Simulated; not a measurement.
# BF2H3Si: one molecule under many settings

How do the results and run time of BF2H3Si respond when the settings are drawn wide?

Method: the settings change from run to run; program: unnamed code, Gaussian basis.

**1. The geometry**

An earlier PBE0-D4 in a triple-zeta def2 set relaxation fixed the geometry.

SMILES `FB(F)[SiH3]`, 7 atoms, charge 0, spin multiplicity 1.

Atoms are counted from 1 here; the program's logs count them from 0.

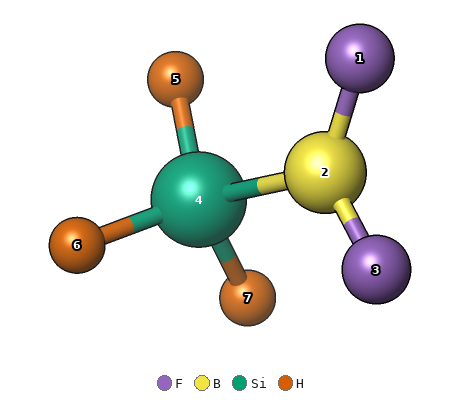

The geometry (fluorine purple, boron yellow, silicon teal, hydrogen orange); atoms are numbered from 1 in the order of the file.

**2. wB97X/def2-TZVPD**

Options: atoms shaken by 0.03 Å.

File in.yaml:

```yaml
crystal:
  periodic: [false, false, false]
  atoms:
    - {symbol: F, position_ang: [1.864785, -0.637394, 0.973161]}
    - {symbol: B, position_ang: [0.615503, -0.839985, 0.567158]}
    - {symbol: F, position_ang: [0.027773, -1.993152, 0.895710]}
    - {symbol: Si, position_ang: [-0.420739, 0.589649, -0.454454]}
    - {symbol: H, position_ang: [0.497108, 1.597064, -0.965210]}
    - {symbol: H, position_ang: [-1.439655, 1.181797, 0.478728]}
    - {symbol: H, position_ang: [-1.137833, -0.029241, -1.623066]}
basis:
  gaussian: {orbitals: def2-TZVPD}
hamiltonian: {xc: {name: wB97X}}
output: {forces: true}
```

Run with:

```sh
$ dft run in.yaml --threads 4 --pin off --events-out ev --progress --plain --max-ram 10444MiB
```

The log of the run, cut to the lines that bear on the results:

```text
Functional definition: wB97X
  name "wB97X"
  cite "Chai & Head-Gordon, J. Chem. Phys. 128, 084106 (2008) doi:10.1063/1.2834918"
  cite "Becke, J. Chem. Phys. 107, 8554 (1997) doi:10.1063/1.475007"
[...]
  # The coefficients of nought are those of the uniform gas.
[...]
      + exact_x_lr(omega)
[...]
      + integral(e_c_pw_opposite_spin*poly(b97_u_opposite, 1, cos1, cos2, cos3, cos4))
996 factors; their error is unknown
343 factors; integrals over basis functions are off by at most 2.4e-5 eV
[...]
mean field -14040.80000007 eV, -515.9898828064 hartree, gradient 3.9e-5 eV, S^2 0.000000; 0 other end points of the search recorded, 0 dependent functions left out
[...]
reference -14040.79995397 eV, -515.9898811124 hartree; 20, 20 occupied and 167, 167 virtual orbitals, 996 factors
Total energy: -14040.79995397 eV, -515.9898811124 hartree
Atom 0 at     1.864785    -0.637394     0.973161 Å, force    -0.219688    -0.261358    -0.016563 eV/Å
Atom 1 at     0.615503    -0.839985     0.567158 Å, force    -0.250446    -0.000214     0.053612 eV/Å
Atom 2 at     0.027773    -1.993152     0.895710 Å, force     0.403810     0.293044    -0.033980 eV/Å
Atom 3 at    -0.420739     0.589649    -0.454454 Å, force    -0.613831    -0.502329    -0.012827 eV/Å
Atom 4 at     0.497108     1.597064    -0.965210 Å, force     0.251244     0.420760    -0.086764 eV/Å
Atom 5 at    -1.439655     1.181797     0.478728 Å, force     0.276401    -0.075868    -0.243496 eV/Å
Atom 6 at    -1.137833    -0.029241    -1.623066 Å, force     0.152511     0.125965     0.340018 eV/Å
Dipole moment:    -0.082829     0.155308    -0.107405 e Å
```

Wall time 7.5 s (4 threads of Arm Neoverse N1, shared host); peak memory 0.5 GiB.

Largest force 0.793 eV/Å, dipole 0.99 D.

**3. SVWN5/cc-pVTZ-DK**

Options: charge -1, multiplicity 2.

File in.yaml:

```yaml
crystal:
  periodic: [false, false, false]
  atoms:
    - {symbol: F, position_ang: [1.870547, -0.649796, 0.966167]}
    - {symbol: B, position_ang: [0.619315, -0.824626, 0.587099]}
    - {symbol: F, position_ang: [0.059884, -1.969545, 0.930821]}
    - {symbol: Si, position_ang: [-0.418448, 0.585919, -0.449207]}
    - {symbol: H, position_ang: [0.487371, 1.645908, -0.958565]}
    - {symbol: H, position_ang: [-1.423165, 1.196174, 0.462639]}
    - {symbol: H, position_ang: [-1.134205, -0.052034, -1.584555]}
basis:
  gaussian: {orbitals: cc-pVTZ-DK}
total_charge: -1
magnetization: {spin_polarized: true, initial_magnetization: 1}
hamiltonian: {xc: {name: SVWN5}}
```

Same command.

The log of the run:

```text
Functional definition: SVWN5
  name "SVWN5"
  cite "Dirac, Proc. Camb. Phil. Soc. 26, 376 (1930) doi:10.1017/S0305004100016108"
  cite "Slater, Phys. Rev. 81, 385 (1951) doi:10.1103/PhysRev.81.385"
  cite "Vosko, Wilk & Nusair, Can. J. Phys. 58, 1200 (1980) doi:10.1139/p80-159"
  exchange = slater_x
  correlation = vwn5_c
954 factors; their error is unknown
mean field evaluation 1: about -13985.0235 eV, gradient 2.4e1 eV
mean field evaluation 2: about -13980.8151 eV, gradient 4.5e1 eV
mean field evaluation 4: about -13988.4268 eV, gradient 1.1e0 eV
mean field evaluation 8: about -13988.4349 eV, gradient 5.6e-2 eV
mean field evaluation 16: about -13988.3856 eV, gradient 1.2e-4 eV
mean field -13988.38556525 eV, -514.0636878547 hartree, gradient 1.0e-5 eV, S^2 0.751380; 2 other end points of the search recorded, 0 dependent functions left out
reference -13988.38560313 eV, -514.0636892466 hartree; 21, 20 occupied and 145, 146 virtual orbitals, 954 factors
Total energy: -13988.38560313 eV, -514.0636892466 hartree
Relativity: scalar
```

Run time: 2.1 s. Hardware: 4 threads of Arm Neoverse N1, shared host.

⟨S²⟩ 0.751.

**4. r2SCAN/def2-TZVPP**

This run has relativity set to none.

Edit in.yaml of step 3 so:

```diff
@@ -11,5 +11,3 @@
 basis:
-  gaussian: {orbitals: cc-pVTZ-DK}
-total_charge: -1
-magnetization: {spin_polarized: true, initial_magnetization: 1}
-hamiltonian: {xc: {name: SVWN5}}
+  gaussian: {orbitals: def2-TZVPP}
+hamiltonian: {xc: {name: r2SCAN}, pseudopotentials: {relativity: none}}
```

Same command.

The log of the run:

```text
Functional definition: r2SCAN
  name "r2SCAN"
  cite "Furness, Kaplan, Ning, Perdew & Sun, J. Phys. Chem. Lett. 11, 8208 (2020) doi:10.1021/acs.jpclett.0c02405"
  cite "Furness, Kaplan, Ning, Perdew & Sun, J. Phys. Chem. Lett. 11, 9248 (2020) doi:10.1021/acs.jpclett.0c03077"
  parent r2scan
  parameter k0 = 0.174
  parameter k1 = 0.065
  parameter a1 = 4.9479
  exchange = r2scan_x(k0 = k0, k1 = k1, a1 = a1)
  correlation = r2scan_c
946 factors; their error is unknown
mean field evaluation 1: about -14036.6837 eV, gradient 3.9e1 eV
mean field evaluation 2: about -14034.3874 eV, gradient 5.9e1 eV
mean field evaluation 4: about -14038.8259 eV, gradient 1.1e0 eV
mean field evaluation 8: about -14038.8098 eV, gradient 1.7e-1 eV
mean field evaluation 16: about -14038.8098 eV, gradient 3.1e-5 eV
mean field -14038.80982573 eV, -515.9167452484 hartree, gradient 3.1e-5 eV, S^2 0.000000; 0 other end points of the search recorded, 0 dependent functions left out
reference -14038.80983874 eV, -515.9167457267 hartree; 20, 20 occupied and 157, 157 virtual orbitals, 946 factors
Total energy: -14038.80983874 eV, -515.9167457267 hartree
```

Wall time 3.2 s (4 threads of Arm Neoverse N1, shared host).

**5. revPBE/def2-mTZVP**

Options: D3(BJ) dispersion.

Edit in.yaml of step 4 so:

```diff
@@ -11,3 +11,4 @@
 basis:
-  gaussian: {orbitals: def2-TZVPP}
-hamiltonian: {xc: {name: r2SCAN}, pseudopotentials: {relativity: none}}
+  gaussian: {orbitals: def2-mTZVP}
+hamiltonian: {xc: {name: revPBE}, dispersion: d3bj}
+output: {forces: true}
```

The command is unchanged.

The log of the run, cut to the lines that bear on the results:

```text
Functional definition: revPBE
  name "revPBE"
  cite "Zhang & Yang, Phys. Rev. Lett. 80, 890 (1998) doi:10.1103/PhysRevLett.80.890"
  cite "Perdew, Burke & Ernzerhof, Phys. Rev. Lett. 77, 3865 (1996) doi:10.1103/PhysRevLett.77.3865"
[...]
806 factors; their error is unknown
[...]
mean field -14038.03494385 eV, -515.8882688648 hartree, gradient 2.4e-5 eV, S^2 0.000000; 0 other end points of the search recorded, 0 dependent functions left out
[...]
reference -14038.03499633 eV, -515.8882707932 hartree; 20, 20 occupied and 68, 68 virtual orbitals, 806 factors
Total energy: -14038.29071276 eV, -515.8976681987 hartree
Atom 0 at     1.870547    -0.649796     0.966167 Å, force     0.968844     0.207091     0.259287 eV/Å
Atom 1 at     0.619315    -0.824626     0.587099 Å, force    -0.369187     0.523254    -0.392230 eV/Å
Atom 2 at     0.059884    -1.969545     0.930821 Å, force    -0.501220    -0.870472     0.233438 eV/Å
Atom 3 at    -0.418448     0.585919    -0.449207 Å, force     0.063134    -0.052902     0.036220 eV/Å
Atom 4 at     0.487371     1.645908    -0.958565 Å, force     0.125399     0.173656    -0.085598 eV/Å
Atom 5 at    -1.423165     1.196174     0.462639 Å, force    -0.165513     0.104906     0.128355 eV/Å
Atom 6 at    -1.134205    -0.052034    -1.584555 Å, force    -0.121456    -0.085533    -0.179472 eV/Å
Dipole moment:    -0.084026     0.117054    -0.087992 e Å
```

Wall time 1 s (4 threads of Arm Neoverse N1, shared host).

Largest force 1.031 eV/Å, dipole 0.81 D.

**6. wB97X/6-31G**

Options: charge -1, multiplicity 2, atoms shaken by 0.08 Å.

File in.yaml:

```yaml
crystal:
  periodic: [false, false, false]
  atoms:
    - {symbol: F, position_ang: [1.879853, -0.781542, 0.906489]}
    - {symbol: B, position_ang: [0.664026, -0.792352, 0.598352]}
    - {symbol: F, position_ang: [-0.099435, -1.923872, 0.839553]}
    - {symbol: Si, position_ang: [-0.568539, 0.493729, -0.472787]}
    - {symbol: H, position_ang: [0.536800, 1.725364, -1.005740]}
    - {symbol: H, position_ang: [-1.413377, 1.068985, 0.281618]}
    - {symbol: H, position_ang: [-1.009247, -0.049717, -1.608560]}
basis:
  gaussian: {orbitals: 6-31G}
total_charge: -1
magnetization: {spin_polarized: true, initial_magnetization: 1}
hamiltonian: {xc: {name: wB97X}}
output: {forces: true}
```

Same command.

The log of the run, cut to the lines that bear on the results:

```text
Functional definition: wB97X
  name "wB97X"
  cite "Chai & Head-Gordon, J. Chem. Phys. 128, 084106 (2008) doi:10.1063/1.2834918"
  cite "Becke, J. Chem. Phys. 107, 8554 (1997) doi:10.1063/1.475007"
[...]
  # The coefficients of nought are those of the uniform gas.
[...]
      + exact_x_lr(omega)
[...]
      + integral(e_c_pw_opposite_spin*poly(b97_u_opposite, 1, cos1, cos2, cos3, cos4))
512 factors; integrals over basis functions are off by at most 1.7e-4 eV
214 factors; integrals over basis functions are off by at most 4.9e-6 eV
[...]
mean field -14031.37220432 eV, -515.6434177030 hartree, gradient 3.4e-5 eV, S^2 0.754389; 2 other end points of the search recorded, 0 dependent functions left out
[...]
reference -14031.37218723 eV, -515.6434170751 hartree; 21, 20 occupied and 25, 26 virtual orbitals, 512 factors
Total energy: -14031.37218723 eV, -515.6434170751 hartree
Atom 0 at     1.879853    -0.781542     0.906489 Å, force     8.526951    -0.113045     1.969976 eV/Å
Atom 1 at     0.664026    -0.792352     0.598352 Å, force    -8.600418     3.108296    -3.031256 eV/Å
Atom 2 at    -0.099435    -1.923872     0.839553 Å, force    -0.975446    -2.843125     0.791781 eV/Å
Atom 3 at    -0.568539     0.493729    -0.472787 Å, force    10.351323    -1.008427     0.293122 eV/Å
Atom 4 at     0.536800     1.725364    -1.005740 Å, force    -1.605918    -1.074000     0.493963 eV/Å
Atom 5 at    -1.413377     1.068985     0.281618 Å, force    -5.292055     3.349051     3.388765 eV/Å
Atom 6 at    -1.009247    -0.049717    -1.608560 Å, force    -2.404436    -1.418750    -3.906351 eV/Å
Dipole moment:    -0.204905    -0.086448    -0.005413 e Å
```

It took 4.2 s on 4 threads of Arm Neoverse N1, shared host.

Largest force 10.404 eV/Å, ⟨S²⟩ 0.754.

**7. RPBE/6-31G***

File in.yaml:

```yaml
crystal:
  periodic: [false, false, false]
  atoms:
    - {symbol: F, position_ang: [1.870547, -0.649796, 0.966167]}
    - {symbol: B, position_ang: [0.619315, -0.824626, 0.587099]}
    - {symbol: F, position_ang: [0.059884, -1.969545, 0.930821]}
    - {symbol: Si, position_ang: [-0.418448, 0.585919, -0.449207]}
    - {symbol: H, position_ang: [0.487371, 1.645908, -0.958565]}
    - {symbol: H, position_ang: [-1.423165, 1.196174, 0.462639]}
    - {symbol: H, position_ang: [-1.134205, -0.052034, -1.584555]}
basis:
  gaussian: {orbitals: "6-31G*"}
hamiltonian: {xc: {name: RPBE}}
output: {forces: true}
```

Launched as before.

The log of the run, cut to the lines that bear on the results:

```text
Functional definition: RPBE
  name "RPBE"
  cite "Hammer, Hansen & Nørskov, Phys. Rev. B 59, 7413 (1999) doi:10.1103/PhysRevB.59.7413"
  cite "Perdew, Burke & Ernzerhof, Phys. Rev. Lett. 77, 3865 (1996) doi:10.1103/PhysRevLett.77.3865"
[...]
735 factors; their error is unknown
[...]
mean field -14037.05529582 eV, -515.8522674636 hartree, gradient 4.7e-5 eV, S^2 0.000000; 0 other end points of the search recorded, 0 dependent functions left out
[...]
reference -14037.05532539 eV, -515.8522685501 hartree; 20, 20 occupied and 50, 50 virtual orbitals, 735 factors
Total energy: -14037.05532539 eV, -515.8522685501 hartree
Atom 0 at     1.870547    -0.649796     0.966167 Å, force     1.004308     0.239510     0.263097 eV/Å
Atom 1 at     0.619315    -0.824626     0.587099 Å, force    -0.319583     0.474177    -0.364530 eV/Å
Atom 2 at     0.059884    -1.969545     0.930821 Å, force    -0.553543    -0.890473     0.230173 eV/Å
Atom 3 at    -0.418448     0.585919    -0.449207 Å, force     0.120965    -0.136303     0.096723 eV/Å
Atom 4 at     0.487371     1.645908    -0.958565 Å, force     0.140707     0.247044    -0.127453 eV/Å
Atom 5 at    -1.423165     1.196174     0.462639 Å, force    -0.221408     0.149400     0.142799 eV/Å
Atom 6 at    -1.134205    -0.052034    -1.584555 Å, force    -0.171445    -0.083355    -0.240809 eV/Å
Dipole moment:    -0.039889     0.057182    -0.043596 e Å
```

Wall time 0.91 s (4 threads of Arm Neoverse N1, shared host).

Largest force 1.073 eV/Å, dipole 0.39 D.

**8. wB97M-V/6-31G**

Options: charge -1, multiplicity 2, coordinates scaled by 0.96, density fitting with cc-pVTZ-jkfit, high accuracy.

File in.yaml:

```yaml
crystal:
  periodic: [false, false, false]
  atoms:
    - {symbol: F, position_ang: [1.795725, -0.623804, 0.927520]}
    - {symbol: B, position_ang: [0.594543, -0.791641, 0.563615]}
    - {symbol: F, position_ang: [0.057489, -1.890763, 0.893588]}
    - {symbol: Si, position_ang: [-0.401710, 0.562482, -0.431239]}
    - {symbol: H, position_ang: [0.467876, 1.580072, -0.920222]}
    - {symbol: H, position_ang: [-1.366239, 1.148327, 0.444134]}
    - {symbol: H, position_ang: [-1.088836, -0.049952, -1.521172]}
basis:
  gaussian: {orbitals: 6-31G, fitting: {mean_field: cc-pVTZ-jkfit}}
total_charge: -1
magnetization: {spin_polarized: true, initial_magnetization: 1}
hamiltonian: {xc: {name: wB97M-V}}
accuracy: high
```

Launched as before.

The log of the run, cut to the lines that bear on the results:

```text
Functional definition: wB97M-V
  name "wB97M-V"
  cite "Mardirossian & Head-Gordon, J. Chem. Phys. 144, 214110 (2016) doi:10.1063/1.4952647"
  cite "Becke, J. Chem. Phys. 107, 8554 (1997) doi:10.1063/1.475007"
  cite "Vydrov & Van Voorhis, J. Chem. Phys. 133, 244103 (2010) doi:10.1063/1.3521275"
  # Of w^i u^j: cxij and so on, Table III.
[...]
  gx(w, u) = 1 - cx + cx01*u + cx10*w
  gss(w, u) = css00 + css04*u^4 + css10*w + css20*w^2 + css43*w^4*u^3
  gos(w, u) = cos00 + cos10*w + (cos20 + cos21*u)*w^2 + (cos60 + cos61*u)*w^6
[...]
      + integral(e_c_pw_mod_opposite_spin*gos(b97_w_opposite, b97_u_opposite)) + vv10(b, c)
448 factors; integrals over basis functions are off by at most 4.0e-3 eV
448 factors; integrals over basis functions are off by at most 5.6e-8 eV
[...]
mean field -14031.43091976 eV, -515.6455754557 hartree, gradient 9.8e-8 eV, S^2 0.751743; 0 other end points of the search recorded, 0 dependent functions left out
reference -14031.43092384 eV, -515.6455756058 hartree; 21, 20 occupied and 25, 26 virtual orbitals, 448 factors
Total energy: -14031.43092384 eV, -515.6455756058 hartree
```

Wall time 27 s (4 threads of Arm Neoverse N1, shared host); peak memory 0.69 GiB.

⟨S²⟩ 0.752.

**9. SPW92/6-31++G****

Options: a grid of angular degree 23.

File in.yaml:

```yaml
crystal:
  periodic: [false, false, false]
  atoms:
    - {symbol: F, position_ang: [1.870547, -0.649796, 0.966167]}
    - {symbol: B, position_ang: [0.619315, -0.824626, 0.587099]}
    - {symbol: F, position_ang: [0.059884, -1.969545, 0.930821]}
    - {symbol: Si, position_ang: [-0.418448, 0.585919, -0.449207]}
    - {symbol: H, position_ang: [0.487371, 1.645908, -0.958565]}
    - {symbol: H, position_ang: [-1.423165, 1.196174, 0.462639]}
    - {symbol: H, position_ang: [-1.134205, -0.052034, -1.584555]}
basis:
  gaussian: {orbitals: "6-31++G**", final_grid: {core_spheres: 8, valence_spheres: 7, degree: 23}}
hamiltonian: {xc: {name: SPW92}}
output: {forces: true}
```

The command is unchanged.

The log of the run, cut to the lines that bear on the results:

```text
Functional definition: SPW92
  name "SPW92"
  cite "Dirac, Proc. Camb. Phil. Soc. 26, 376 (1930) doi:10.1017/S0305004100016108"
  cite "Slater, Phys. Rev. 81, 385 (1951) doi:10.1103/PhysRev.81.385"
  cite "Perdew & Wang, Phys. Rev. B 45, 13244 (1992) doi:10.1103/PhysRevB.45.13244"
[...]
900 factors; their error is unknown
[...]
mean field -13964.66393663 eV, -513.1919340818 hartree, gradient 1.9e-5 eV, S^2 0.000000; 0 other end points of the search recorded, 0 dependent functions left out
[...]
reference -13964.66401224 eV, -513.1919368607 hartree; 20, 20 occupied and 78, 78 virtual orbitals, 900 factors
Total energy: -13964.66401224 eV, -513.1919368607 hartree
Atom 0 at     1.870547    -0.649796     0.966167 Å, force     0.239436     0.033171     0.070586 eV/Å
Atom 1 at     0.619315    -0.824626     0.587099 Å, force    -0.228891     0.309035    -0.225852 eV/Å
Atom 2 at     0.059884    -1.969545     0.930821 Å, force    -0.103982    -0.222282     0.066265 eV/Å
Atom 3 at    -0.418448     0.585919    -0.449207 Å, force     0.248106    -0.291550     0.206364 eV/Å
Atom 4 at     0.487371     1.645908    -0.958565 Å, force     0.137051     0.170718    -0.077549 eV/Å
Atom 5 at    -1.423165     1.196174     0.462639 Å, force    -0.166721     0.097996     0.134488 eV/Å
Atom 6 at    -1.134205    -0.052034    -1.584555 Å, force    -0.124998    -0.097088    -0.174302 eV/Å
Dipole moment:    -0.100181     0.137619    -0.103271 e Å
```

Run time: 0.65 s. Hardware: 4 threads of Arm Neoverse N1, shared host.

Largest force 0.446 eV/Å, dipole 0.96 D.

**10. PBE0/aug-cc-pVDZ**

Edit in.yaml of step 9 so:

```diff
@@ -11,4 +11,4 @@
 basis:
-  gaussian: {orbitals: "6-31++G**", final_grid: {core_spheres: 8, valence_spheres: 7, degree: 23}}
-hamiltonian: {xc: {name: SPW92}}
+  gaussian: {orbitals: aug-cc-pVDZ}
+hamiltonian: {xc: {name: PBE0}}
 output: {forces: true}
```

Launched as before.

The log of the run, cut to the lines that bear on the results:

```text
Functional definition: PBE0
  name "PBE0"
  cite "Adamo & Barone, J. Chem. Phys. 110, 6158 (1999) doi:10.1063/1.478522"
  cite "Perdew, Burke & Ernzerhof, Phys. Rev. Lett. 77, 3865 (1996) doi:10.1103/PhysRevLett.77.3865"
  parent pbe
[...]
1105 factors; their error is unknown
[...]
mean field -14030.25833890 eV, -515.6024839038 hartree, gradient 1.4e-5 eV, S^2 0.000000; 0 other end points of the search recorded, 0 dependent functions left out
[...]
reference -14030.25837834 eV, -515.6024853532 hartree; 20, 20 occupied and 103, 103 virtual orbitals, 1105 factors
Total energy: -14030.25837834 eV, -515.6024853532 hartree
Atom 0 at     1.870547    -0.649796     0.966167 Å, force     0.715748     0.079223     0.225886 eV/Å
Atom 1 at     0.619315    -0.824626     0.587099 Å, force    -0.420337     0.577693    -0.432575 eV/Å
Atom 2 at     0.059884    -1.969545     0.930821 Å, force    -0.296723    -0.657284     0.205296 eV/Å
Atom 3 at    -0.418448     0.585919    -0.449207 Å, force     0.111115    -0.137153     0.098940 eV/Å
Atom 4 at     0.487371     1.645908    -0.958565 Å, force     0.128946     0.146684    -0.068723 eV/Å
Atom 5 at    -1.423165     1.196174     0.462639 Å, force    -0.139242     0.082978     0.126048 eV/Å
Atom 6 at    -1.134205    -0.052034    -1.584555 Å, force    -0.099509    -0.092141    -0.154872 eV/Å
Dipole moment:    -0.097732     0.142496    -0.108432 e Å
```

It took 2.3 s on 4 threads of Arm Neoverse N1, shared host.

Largest force 0.835 eV/Å, dipole 0.98 D.

**11. All runs side by side**

```tsv
level	charge	multiplicity	geometry	functions	energy (eV)	time
wB97X/def2-TZVPD	0	1	shaken	187	-14040.800	7.5 s
SVWN5/cc-pVTZ-DK	-1	2	relaxed	166	-13988.386	2.1 s
r2SCAN/def2-TZVPP	0	1	relaxed	177	-14038.810	3.2 s
revPBE/def2-mTZVP	0	1	relaxed	88	-14038.291	1 s
wB97X/6-31G	-1	2	shaken	46	-14031.372	4.2 s
RPBE/6-31G*	0	1	relaxed	70	-14037.055	0.91 s
wB97M-V/6-31G	-1	2	scaled	46	-14031.431	27 s
SPW92/6-31++G**	0	1	relaxed	98	-13964.664	0.65 s
PBE0/aug-cc-pVDZ	0	1	relaxed	123	-14030.258	2.3 s
```

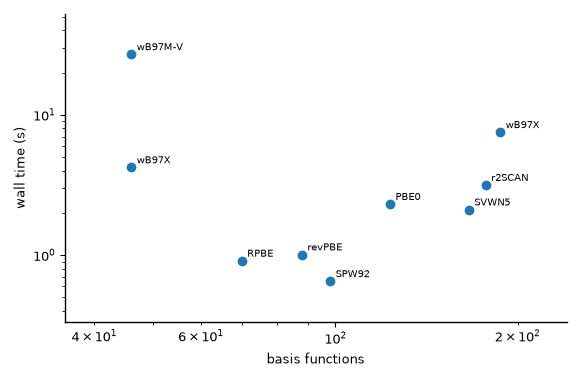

Wall time against the number of basis functions (shared host).

**12. Summary of results**

| quantity | value |
| --- | --- |
| runs | 9 |
| quickest | SPW92/6-31++G**, 0.65 s |
| slowest | wB97M-V/6-31G, 27 s |
| spread of total energies, same state and geometry | 74.1 eV |
| dipole, same state and geometry | 0.39 to 0.98 D |

wB97M-V/6-31G took 42 times as long as SPW92/6-31++G**. The jobs differ in tasks and options as well as level. The totals spread over 74 eV; they can't be compared across methods or bases. At the PBE0-D4/def2-TZVP geometry and in the same state, runs without warnings or point charges leave forces up to 1.07 eV/Å (RPBE/6-31G*). At that geometry and state the dipole changes by 148 % between the lowest and highest value.
